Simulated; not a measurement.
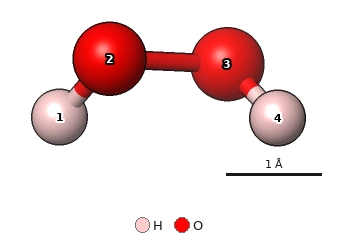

*The structure as given in the input (ball-and-stick view, seen at a tilt; atoms are numbered from 1 in the order of the input).*

Bond lengths as drawn: H–O 0.96 to 0.98 Å and O–O 1.43 Å.

## Geometry relaxation of H$_{2}$O$_{2}$

H$_{2}$O$_{2}$, computed with RKS PBE0-D4/def2-TZVP.

Figures and captions count atoms from 1; the log counts them from 0 in places.

### Log
```
Functional definition: PBE0
  name "PBE0"
  cite "Adamo & Barone, J. Chem. Phys. 110, 6158 (1999) doi:10.1063/1.478522"
  cite "Perdew, Burke & Ernzerhof, Phys. Rev. Lett. 77, 3865 (1996) doi:10.1103/PhysRevLett.77.3865"
  parent pbe
  parameter a = 0.25
  parameter kappa = 0.804
  parameter beta = 0.06672455060314922
  exchange = (1 - a)*pbe_x(kappa = kappa, mu = beta*pi^2/3) + a*exact_x
  correlation = pbe_c(beta = beta)
390 factors; their error is unknown
mean field evaluation 1: about -4119.0504 eV, gradient 3.7e1 eV
mean field evaluation 2: about -4118.1534 eV, gradient 4.4e1 eV
mean field evaluation 4: about -4121.2742 eV, gradient 3.4e-1 eV
mean field evaluation 8: about -4121.2790 eV, gradient 2.8e-2 eV
mean field -4121.27901823 eV, -151.4542104168 hartree, gradient 3.5e-5 eV, S^2 0.000000; 0 other end points of the search recorded, 0 dependent functions left out
the calculation of the forces begins
reference -4121.27903399 eV, -151.4542109958 hartree; 9, 9 occupied and 65, 65 virtual orbitals, 390 factors
relax step   1: F+E_penalty+E_count = -4121.29377078 eV  Δ(F+E_penalty+E_count) = +0.000e0 eV  max|allowed force component| = 8.398e-1 eV/Å  Δτ_max = 0.0000 Å  (23 SCF iters, accepted)
these checks for a lower state are left out or cut short: starts, cluster_reference, orbital_swaps, neighbouring_geometries, increment
390 factors; their error is unknown
mean field evaluation 16: about -4121.2889 eV, gradient 1.3e-2 eV
mean field -4121.29346449 eV, -151.4547413071 hartree, gradient 1.7e-5 eV, S^2 0.000000; 0 other end points of the search recorded, 0 dependent functions left out
the calculation of the forces begins
reference -4121.29348013 eV, -151.4547418816 hartree; 9, 9 occupied and 65, 65 virtual orbitals, 390 factors
relax step   2: F+E_penalty+E_count = -4121.30819690 eV  Δ(F+E_penalty+E_count) = -1.443e-2 eV  max|allowed force component| = 2.779e-1 eV/Å  Δτ_max = 0.0278 Å  (28 SCF iters, accepted)
these checks for a lower state are left out or cut short: starts, cluster_reference, orbital_swaps, neighbouring_geometries, increment
390 factors; their error is unknown
mean field -4121.29546328 eV, -151.4548147610 hartree, gradient 1.7e-5 eV, S^2 0.000000; 0 other end points of the search recorded, 0 dependent functions left out
the calculation of the forces begins
reference -4121.29547883 eV, -151.4548153326 hartree; 9, 9 occupied and 65, 65 virtual orbitals, 390 factors
relax step   3: F+E_penalty+E_count = -4121.31018552 eV  Δ(F+E_penalty+E_count) = -1.989e-3 eV  max|allowed force component| = 1.934e-2 eV/Å  Δτ_max = 0.0126 Å  (28 SCF iters, accepted)
these checks for a lower state are left out or cut short: starts, cluster_reference, orbital_swaps, neighbouring_geometries, increment
390 factors; their error is unknown
mean field evaluation 32: about -4121.2956 eV, gradient 9.4e-5 eV
mean field -4121.29563238 eV, -151.4548209754 hartree, gradient 1.7e-5 eV, S^2 0.000000; 0 other end points of the search recorded, 0 dependent functions left out
the calculation of the forces begins
reference -4121.29564791 eV, -151.4548215462 hartree; 9, 9 occupied and 65, 65 virtual orbitals, 390 factors
relax step   4: F+E_penalty+E_count = -4121.31035200 eV  Δ(F+E_penalty+E_count) = -1.665e-4 eV  max|allowed force component| = 2.031e-2 eV/Å  Δτ_max = 0.0067 Å  (29 SCF iters, accepted)
these checks for a lower state are left out or cut short: starts, cluster_reference, orbital_swaps, neighbouring_geometries, increment
390 factors; their error is unknown
mean field -4121.29563731 eV, -151.4548211565 hartree, gradient 1.7e-5 eV, S^2 0.000000; 0 other end points of the search recorded, 0 dependent functions left out
the calculation of the forces begins
reference -4121.29565284 eV, -151.4548217273 hartree; 9, 9 occupied and 65, 65 virtual orbitals, 390 factors
relax step   5: F+E_penalty+E_count = -4121.31035480 eV  Δ(F+E_penalty+E_count) = -2.800e-6 eV  max|allowed force component| = 1.811e-2 eV/Å  Δτ_max = 0.0071 Å  (28 SCF iters, accepted)
these checks for a lower state are left out or cut short: starts, cluster_reference, orbital_swaps, neighbouring_geometries, increment
390 factors; their error is unknown
mean field -4121.29567987 eV, -151.4548227206 hartree, gradient 1.7e-5 eV, S^2 0.000000; 0 other end points of the search recorded, 0 dependent functions left out
the calculation of the forces begins
reference -4121.29569539 eV, -151.4548232912 hartree; 9, 9 occupied and 65, 65 virtual orbitals, 390 factors
relax step   6: F+E_penalty+E_count = -4121.31039774 eV  Δ(F+E_penalty+E_count) = -4.294e-5 eV  max|allowed force component| = 2.581e-3 eV/Å  Δτ_max = 0.0031 Å  (29 SCF iters, accepted)
390 factors; their error is unknown
mean field evaluation 64: about -4121.2957 eV, gradient 5.7e-3 eV
```

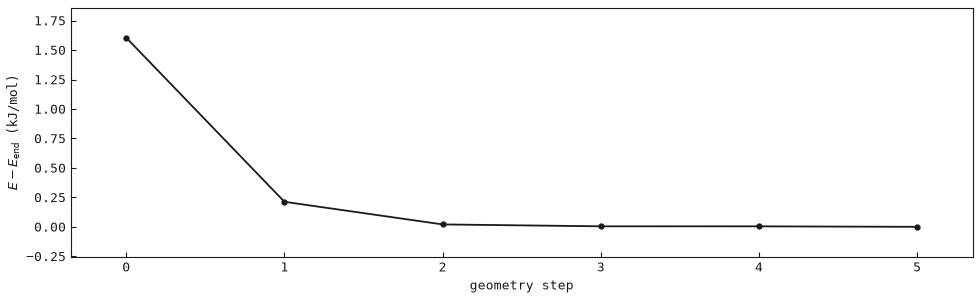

*Progress of the relaxation, step by step (the first geometry is step 0 here and step 1 in the log).*

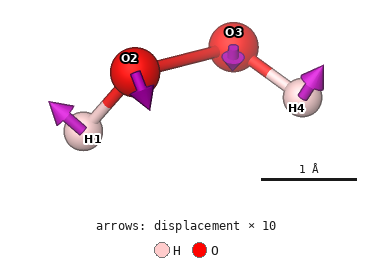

*The starting structure with the displacements as pink arrows, magnified 10 times (ball-and-stick view, seen at a tilt). The two geometries are laid on each other by the best rigid fit.*

The atom that moves furthest after the best rigid fit is H1 (0.050 Å). By element the largest moves are H 0.050 Å, O 0.044 Å. Distances before and after: H1–O2 0.984 → 0.965 Å. After 5 geometry steps the energy has fallen by 1.60 kJ/mol. The largest force component goes from 0.84 to 0.0026 eV/Å. (Atoms are counted from 1 in the order of the input.)

```
mean field -4121.29567987 eV, -151.4548227206 hartree, gradient 1.7e-5 eV, S^2 0.000000; 1 other end points of the search recorded, 0 dependent functions left out
the calculation of the forces begins
reference -4121.29569539 eV, -151.4548232912 hartree; 9, 9 occupied and 65, 65 virtual orbitals, 390 factors
Total energy: -4121.31041326 eV, -151.4553641630 hartree
Atom 0 at     1.133633     0.543757     1.174637 Å, force    -0.000779     0.000485    -0.000042 eV/Å
Atom 1 at     0.703385     1.200955     1.734951 Å, force     0.002581    -0.000401     0.001382 eV/Å
Atom 2 at    -0.531119     1.382362     1.045530 Å, force    -0.002094    -0.001654    -0.000823 eV/Å
Atom 3 at    -0.442526     2.294594     0.744085 Å, force     0.000292     0.001570    -0.000517 eV/Å
Dipole moment:     0.193746     0.095245    -0.321820 e Å
```

### Trajectory as extended XYZ (Å, eV, eV/Å), 6 frames, from step=1 to step=6
```
4
Properties=species:S:1:pos:R:3:forces:R:3 step=1 energy=-4121.29377
H     1.1310    0.5760    1.1371   -0.2322   0.4948   0.7422
O     0.6876    1.1828    1.7722    0.3327  -0.5760  -0.8398
O    -0.5396    1.3883    1.0753   -0.1060   0.0382   0.0479
H    -0.4156    2.2746    0.7146    0.0055   0.0430   0.0496
4
Properties=species:S:1:pos:R:3:forces:R:3 step=2 energy=-4121.30820
H     1.1359    0.5588    1.1584   -0.1007   0.1695   0.2207
O     0.6959    1.1893    1.7513    0.0689  -0.1581  -0.2779
O    -0.5374    1.3866    1.0614    0.0141   0.0158   0.0080
H    -0.4309    2.2869    0.7281    0.0178  -0.0272   0.0492
4
Properties=species:S:1:pos:R:3:forces:R:3 step=3 energy=-4121.31019
H     1.1348    0.5517    1.1682    0.0009  -0.0130   0.0027
O     0.6996    1.1949    1.7407   -0.0099   0.0193  -0.0104
O    -0.5347    1.3843    1.0533    0.0082  -0.0020  -0.0071
H    -0.4363    2.2908    0.7370    0.0007  -0.0044   0.0148
4
Properties=species:S:1:pos:R:3:forces:R:3 step=4 energy=-4121.31035
H     1.1333    0.5468    1.1722    0.0048  -0.0001   0.0110
O     0.7018    1.1998    1.7367    0.0178  -0.0170  -0.0005
O    -0.5324    1.3823    1.0480   -0.0071   0.0203  -0.0088
H    -0.4394    2.2928    0.7423   -0.0156  -0.0032  -0.0018
4
Properties=species:S:1:pos:R:3:forces:R:3 step=5 energy=-4121.31035
H     1.1345    0.5414    1.1763   -0.0181   0.0142  -0.0005
O     0.7043    1.2015    1.7338    0.0014   0.0036  -0.0042
O    -0.5305    1.3826    1.0441    0.0038  -0.0015  -0.0042
H    -0.4450    2.2962    0.7450    0.0128  -0.0163   0.0089
4
Properties=species:S:1:pos:R:3:forces:R:3 step=6 energy=-4121.31040
H     1.1336    0.5438    1.1746   -0.0008   0.0005   0.0000
O     0.7034    1.2010    1.7350    0.0026  -0.0004   0.0014
O    -0.5311    1.3824    1.0455   -0.0021  -0.0017  -0.0008
H    -0.4425    2.2946    0.7441    0.0003   0.0016  -0.0005
```

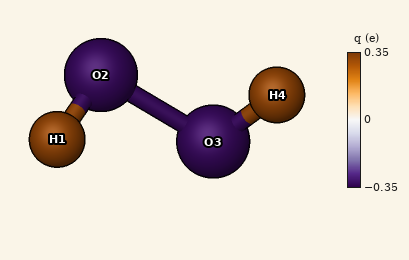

*Mulliken charges, as the colour of each atom (ball-and-stick view, seen at a tilt; atoms are numbered from 1 in the order of the input; Mulliken charges depend strongly on the basis).*

By element: H +0.33 and O −0.33 e.

The run was set up as follows.

### Input file
```yaml
crystal:
  periodic: [false, false, false]
  atoms:
    - {symbol: H, position_ang: [1.131000, 0.576028, 1.137101]}
    - {symbol: O, position_ang: [0.687648, 1.182761, 1.772239]}
    - {symbol: O, position_ang: [-0.539636, 1.388290, 1.075298]}
    - {symbol: H, position_ang: [-0.415640, 2.274588, 0.714565]}
basis:
  gaussian: {orbitals: def2-TZVP}
hamiltonian: {xc: pbe0, dispersion: d4}
relax: {f_tol: 0.005, max_steps: 200}
```

Command:
```bash
dft run in.yaml --threads 8 --pin off --events-out ev --progress --plain --max-ram 19148MiB
```

### Key numbers

| quantity | value |
| --- | --- |
| outcome | converged |
| total energy | −4121.3104 eV |
| mean-field energy | −4121.2957 eV |
| dispersion energy | −0.0147 eV |
| SCF solution under orbital rotations | stable |
| largest force (length of the vector) at the end | 0.003 eV/Å |
| dipole moment | 1.86 D |
| hardware | 8 threads of Arm Neoverse V1, 23 GiB of memory available, shared host |
| wall time | 1.4 s (CPU time 6.8 s) |
| peak memory | 0.46 GiB |
